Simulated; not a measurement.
**(LiMe)3 ring (C₃H₉Li₃): single points with varied inputs**

Aim: run (LiMe)3 ring (C₃H₉Li₃) under a spread of inputs, and see what each costs and gives.

Program: an electronic-structure code, Gaussian basis. Level of theory: the settings change from run to run. These are calculated values, not measurements.

## (1) The relaxed structure

The structure was relaxed beforehand with PBE-D4/def2-SVP.

15 atoms, charge 0, spin multiplicity 1.

Atoms are counted from 1 here; the program's logs count them from 0.

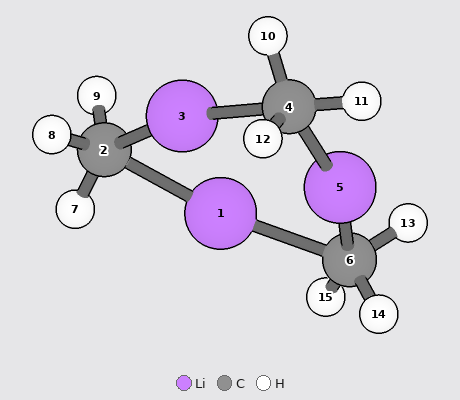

The geometry (lithium purple, carbon grey, hydrogen white); atoms are numbered from 1 in the order of the file.

Coordinates:

```xyz
15

Li   -0.31229   -0.04668    1.49532
C    -0.99461    1.84940    1.06370
Li   -0.34243    1.23724   -0.80278
C     0.44416    0.06994   -2.30130
Li    0.64654   -1.19599   -0.67292
C     0.54466   -1.92045    1.24001
H    -0.60738    2.04696    2.09748
H    -0.82305    2.84386    0.57594
H    -2.10517    1.81122    1.19303
H    -0.40358    0.49153   -2.90233
H     0.61092   -0.91139   -2.81601
H     1.33148    0.67496   -2.61547
H    -0.04494   -2.83331    0.96982
H     1.61455   -2.23313    1.12095
H     0.44116   -1.88420    2.35457
```

## (2) B3LYP5/cc-pVDZ

Options: atoms shaken by 0.08 Å.

in.yaml reads:

```yaml
crystal:
  periodic: [false, false, false]
  atoms:
    - {symbol: Li, position_ang: [-0.333795, -0.142584, 1.478493]}
    - {symbol: C, position_ang: [-1.006300, 1.967921, 1.173444]}
    - {symbol: Li, position_ang: [-0.453869, 1.235902, -0.894089]}
    - {symbol: C, position_ang: [0.467447, 0.006820, -2.335024]}
    - {symbol: Li, position_ang: [0.643750, -1.214717, -0.557892]}
    - {symbol: C, position_ang: [0.569264, -1.960336, 1.323142]}
    - {symbol: H, position_ang: [-0.560373, 2.017820, 2.210376]}
    - {symbol: H, position_ang: [-0.908790, 2.793010, 0.631881]}
    - {symbol: H, position_ang: [-2.139827, 1.801316, 1.341981]}
    - {symbol: H, position_ang: [-0.491666, 0.515933, -2.780770]}
    - {symbol: H, position_ang: [0.578505, -0.875461, -2.870388]}
    - {symbol: H, position_ang: [1.379022, 0.671471, -2.610716]}
    - {symbol: H, position_ang: [-0.038120, -2.735431, 0.904775]}
    - {symbol: H, position_ang: [1.632400, -2.242707, 1.101407]}
    - {symbol: H, position_ang: [0.326034, -1.816014, 2.328255]}
basis:
  gaussian: {orbitals: cc-pVDZ}
hamiltonian: {xc: {name: B3LYP5}}
scf: {omitted_lower_state_checks: [starts]}
```

Run with:

```bash
$ dft run in.yaml --threads 4 --pin off --events-out ev --progress --plain --max-ram 3916MiB
```

Output:

```text
Functional definition: B3LYP5
  name "B3LYP5"
  cite "Stephens, Devlin, Chabalowski & Frisch, J. Phys. Chem. 98, 11623 (1994) doi:10.1021/j100096a001"
  cite "Becke, Phys. Rev. A 38, 3098 (1988) doi:10.1103/PhysRevA.38.3098"
  cite "Lee, Yang & Parr, Phys. Rev. B 37, 785 (1988) doi:10.1103/PhysRevB.37.785"
  cite "Vosko, Wilk & Nusair, Can. J. Phys. 58, 1200 (1980) doi:10.1139/p80-159"
  parameter a0 = 0.2
  parameter ax = 0.72
  parameter ac = 0.81
  exchange = (1 - a0 - ax)*slater_x + ax*b88_x + a0*exact_x
  correlation = (1 - ac)*vwn5_c + ac*lyp_c
these checks for a lower state are left out or cut short: starts
1437 factors; their error is unknown
mean field evaluation 1: about -3847.6912 eV, gradient 9.1e1 eV
mean field evaluation 2: about -3822.1245 eV, gradient 1.2e2 eV
mean field evaluation 4: about -3868.8607 eV, gradient 3.9e0 eV
mean field evaluation 8: about -3868.9024 eV, gradient 3.8e-2 eV
mean field evaluation 16: about -3868.8785 eV, gradient 4.8e-5 eV
mean field -3868.87853037 eV, -142.1786635711 hartree, gradient 4.8e-5 eV, S^2 0.000000; 0 other end points of the search recorded, 0 dependent functions left out
reference -3868.87898912 eV, -142.1786804299 hartree; 18, 18 occupied and 111, 111 virtual orbitals, 1437 factors
Total energy: -3868.87898912 eV, -142.1786804299 hartree
Checks for a lower state left out: starts
```

Run time: 1.9 s. Hardware: 4 threads of Arm Neoverse V1, shared host.

## (3) PBE0-DH/6-31G

Options: unrestricted orbitals, coordinates scaled by 1.05, a grid of angular degree 23.

in.yaml reads:

```yaml
crystal:
  periodic: [false, false, false]
  atoms:
    - {symbol: Li, position_ang: [-0.327910, -0.049014, 1.570087]}
    - {symbol: C, position_ang: [-1.044337, 1.941868, 1.116887]}
    - {symbol: Li, position_ang: [-0.359550, 1.299106, -0.842922]}
    - {symbol: C, position_ang: [0.466370, 0.073442, -2.416361]}
    - {symbol: Li, position_ang: [0.678870, -1.255784, -0.706567]}
    - {symbol: C, position_ang: [0.571891, -2.016472, 1.302009]}
    - {symbol: H, position_ang: [-0.637751, 2.149309, 2.202359]}
    - {symbol: H, position_ang: [-0.864205, 2.986058, 0.604736]}
    - {symbol: H, position_ang: [-2.210433, 1.901776, 1.252677]}
    - {symbol: H, position_ang: [-0.423758, 0.516110, -3.047450]}
    - {symbol: H, position_ang: [0.641464, -0.956959, -2.956807]}
    - {symbol: H, position_ang: [1.398058, 0.708712, -2.746243]}
    - {symbol: H, position_ang: [-0.047188, -2.974971, 1.018314]}
    - {symbol: H, position_ang: [1.695278, -2.344782, 1.176992]}
    - {symbol: H, position_ang: [0.463212, -1.978409, 2.472299]}
basis:
  gaussian: {orbitals: 6-31G, final_grid: {core_spheres: 8, valence_spheres: 7, degree: 23}}
magnetization: {spin_polarized: true, initial_magnetization: 0}
hamiltonian: {xc: {name: PBE0-DH}}
scf: {omitted_lower_state_checks: [starts]}
output: {forces: true}
```

Same command.

Output (excerpt; [...] marks lines left out):

```text
Functional definition: PBE0-DH
  name "PBE0-DH"
  cite "Brémond & Adamo, J. Chem. Phys. 135, 024106 (2011) doi:10.1063/1.3604569"
  cite "Perdew, Burke & Ernzerhof, Phys. Rev. Lett. 77, 3865 (1996) doi:10.1103/PhysRevLett.77.3865"
[...]
1047 factors; integrals over basis functions are off by at most 2.1e-4 eV
[...]
mean field -3862.36848051 eV, -141.9394236515 hartree, gradient 5.3e-6 eV, S^2 0.000000; 0 other end points of the search recorded, 0 dependent functions left out
3 core orbitals not correlated: weight in the atoms' cores, before any rotation towards them, 1.000 or more for the frozen orbitals, at most 0.000 for the correlated occupied ones
reference -3862.36853924 eV, -141.9394258098 hartree; 15, 15 occupied and 54, 54 virtual orbitals, 1047 factors
second order -11.23425090 eV of doubles, -0.00000000 eV of singles
[...]
Atom 6 at    -0.637751     2.149309     2.202359 Å, force    -0.578120    -0.309038    -1.680433 eV/Å
Atom 7 at    -0.864205     2.986058     0.604736 Å, force    -0.240321    -1.592162     0.785801 eV/Å
Atom 8 at    -2.210433     1.901776     1.252677 Å, force     1.895251    -0.000063    -0.264630 eV/Å
Atom 9 at    -0.423758     0.516110    -3.047450 Å, force     1.338788    -0.721278     0.988659 eV/Å
Atom 10 at     0.641464    -0.956959    -2.956807 Å, force    -0.291638     1.562821     0.829157 eV/Å
Atom 11 at     1.398058     0.708712    -2.746243 Å, force    -1.483272    -1.029383     0.609782 eV/Å
Atom 12 at    -0.047188    -2.974971     1.018314 Å, force     0.936859     1.566010     0.436663 eV/Å
Atom 13 at     1.695278    -2.344782     1.176992 Å, force    -1.732717     0.567262     0.207174 eV/Å
Atom 14 at     0.463212    -1.978409     2.472299 Å, force     0.170033    -0.042143    -1.786767 eV/Å
Dipole moment:     0.000863    -0.003614     0.003857 e Å
Checks for a lower state left out: starts
```

Run time: 2.5 s. Hardware: 4 threads of Arm Neoverse V1, shared host.

Largest force 1.966 eV/Å, dipole 0.03 D, ⟨S²⟩ 0.000.

## (4) BLYP/def2-TZVP

in.yaml reads:

```yaml
crystal:
  periodic: [false, false, false]
  atoms:
    - {symbol: Li, position_ang: [-0.312295, -0.046680, 1.495321]}
    - {symbol: C, position_ang: [-0.994606, 1.849398, 1.063702]}
    - {symbol: Li, position_ang: [-0.342429, 1.237244, -0.802783]}
    - {symbol: C, position_ang: [0.444162, 0.069945, -2.301296]}
    - {symbol: Li, position_ang: [0.646543, -1.195985, -0.672921]}
    - {symbol: C, position_ang: [0.544658, -1.920450, 1.240008]}
    - {symbol: H, position_ang: [-0.607382, 2.046961, 2.097485]}
    - {symbol: H, position_ang: [-0.823053, 2.843864, 0.575939]}
    - {symbol: H, position_ang: [-2.105174, 1.811216, 1.193026]}
    - {symbol: H, position_ang: [-0.403579, 0.491533, -2.902334]}
    - {symbol: H, position_ang: [0.610918, -0.911389, -2.816007]}
    - {symbol: H, position_ang: [1.331483, 0.674964, -2.615470]}
    - {symbol: H, position_ang: [-0.044941, -2.833306, 0.969823]}
    - {symbol: H, position_ang: [1.614550, -2.233126, 1.120945]}
    - {symbol: H, position_ang: [0.441155, -1.884199, 2.354570]}
basis:
  gaussian: {orbitals: def2-TZVP}
hamiltonian: {xc: {name: BLYP}}
output: {forces: true}
```

Same command.

Output (excerpt; [...] marks lines left out):

```text
Functional definition: BLYP
  name "BLYP"
  cite "Becke, Phys. Rev. A 38, 3098 (1988) doi:10.1103/PhysRevA.38.3098"
  cite "Lee, Yang & Parr, Phys. Rev. B 37, 785 (1988) doi:10.1103/PhysRevB.37.785"
[...]
1323 factors; their error is unknown
[...]
mean field -3871.49753931 eV, -142.2749103744 hartree, gradient 4.7e-5 eV, S^2 0.000000; 0 other end points of the search recorded, 0 dependent functions left out
[...]
reference -3871.49801951 eV, -142.2749280212 hartree; 18, 18 occupied and 171, 171 virtual orbitals, 1323 factors
Total energy: -3871.49801951 eV, -142.2749280212 hartree
Atom 0 at    -0.312295    -0.046680     1.495321 Å, force     0.002316    -0.006133    -0.001063 eV/Å
Atom 1 at    -0.994606     1.849398     1.063702 Å, force    -0.217399     0.351595     0.214840 eV/Å
Atom 2 at    -0.342429     1.237244    -0.802783 Å, force    -0.005479     0.005662     0.003966 eV/Å
[...]
Atom 5 at     0.544658    -1.920450     1.240008 Å, force     0.108316    -0.397149     0.220724 eV/Å
Atom 6 at    -0.607382     2.046961     2.097485 Å, force    -0.092281    -0.049272    -0.270419 eV/Å
Atom 7 at    -0.823053     2.843864     0.575939 Å, force    -0.038722    -0.249612     0.125694 eV/Å
Atom 8 at    -2.105174     1.811216     1.193026 Å, force     0.324769     0.001853    -0.044497 eV/Å
Atom 9 at    -0.403579     0.491533    -2.902334 Å, force     0.215573    -0.117889     0.160814 eV/Å
Atom 10 at     0.610918    -0.911389    -2.816007 Å, force    -0.046670     0.248817     0.127856 eV/Å
Atom 11 at     1.331483     0.674964    -2.615470 Å, force    -0.253155    -0.176648     0.103731 eV/Å
Atom 12 at    -0.044941    -2.833306     0.969823 Å, force     0.158666     0.261351     0.075006 eV/Å
Atom 13 at     1.614550    -2.233126     1.120945 Å, force    -0.283668     0.093089     0.032773 eV/Å
Atom 14 at     0.441155    -1.884199     2.354570 Å, force     0.027557    -0.011024    -0.280768 eV/Å
Dipole moment:     0.000474    -0.003011     0.005167 e Å
```

Wall time 2.3 s (4 threads of Arm Neoverse V1, shared host).

Largest force 0.469 eV/Å, dipole 0.03 D.

## (5) B97/def2-TZVP

Set apart from the defaults: a grid of angular degree 47, the search for lower states set to off.

Edit in.yaml of step 4 so:

```diff
@@ -19,4 +19,4 @@
 basis:
-  gaussian: {orbitals: def2-TZVP}
-hamiltonian: {xc: {name: BLYP}}
-output: {forces: true}
+  gaussian: {orbitals: def2-TZVP, final_grid: {core_spheres: 20, valence_spheres: 16, degree: 47}}
+hamiltonian: {xc: {name: B97}}
+scf: {lower_state_search: off}
```

Launched as before.

Output (excerpt; [...] marks lines left out):

```text
Functional definition: B97
  name "B97"
  cite "Becke, J. Chem. Phys. 107, 8554 (1997) doi:10.1063/1.475007"
[...]
      + integral(e_c_pw_opposite_spin*poly(b97_u_opposite, cos0, cos1, cos2))
[...]
1323 factors; their error is unknown
[...]
mean field -3873.06267637 eV, -142.3324281004 hartree, gradient 1.1e-6 eV, S^2 0.000000; 0 other end points of the search recorded, 0 dependent functions left out
reference -3873.06271284 eV, -142.3324294408 hartree; 18, 18 occupied and 171, 171 virtual orbitals, 1323 factors
Total energy: -3873.06271284 eV, -142.3324294408 hartree
Checks for a lower state left out: stability, starts, cluster_reference, orbital_swaps, neighbouring_geometries, increment
```

Wall time 1.9 s (4 threads of Arm Neoverse V1, shared host).

## (6) The runs in one table

```tsv
level	charge	multiplicity	geometry	functions	energy (eV)	time
B3LYP5/cc-pVDZ	0	1	shaken	129	-3868.879	1.9 s
PBE0-DH/6-31G	0	1	scaled	72	-3863.773	2.5 s
BLYP/def2-TZVP	0	1	relaxed	189	-3871.498	2.3 s
B97/def2-TZVP	0	1	relaxed	189	-3873.063	1.9 s
```

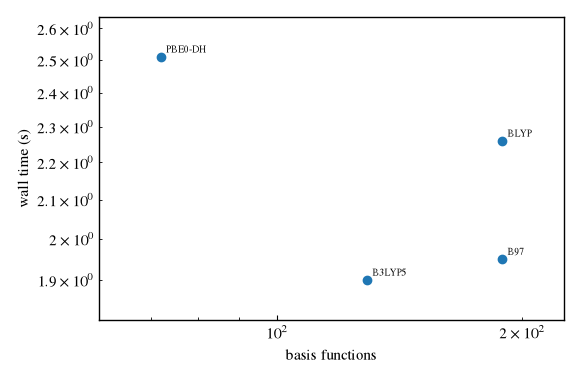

Wall time against the number of basis functions (shared host).

## (7) Outcome

| quantity | value |
| --- | --- |
| runs | 4 |
| quickest | B3LYP5/cc-pVDZ, 1.9 s |
| slowest | PBE0-DH/6-31G, 2.5 s |
| spread of total energies, same state and geometry | 1.6 eV |

What this shows: The times lie within a factor of two. Total energies at one charge and spin differ by 2 eV between levels, so only differences within one level mean anything. At the PBE-D4/def2-SVP geometry and in the same state, the sound runs without point charges leave forces up to 0.47 eV/Å (BLYP/def2-TZVP), against 2.0 eV/Å where the atoms were moved.
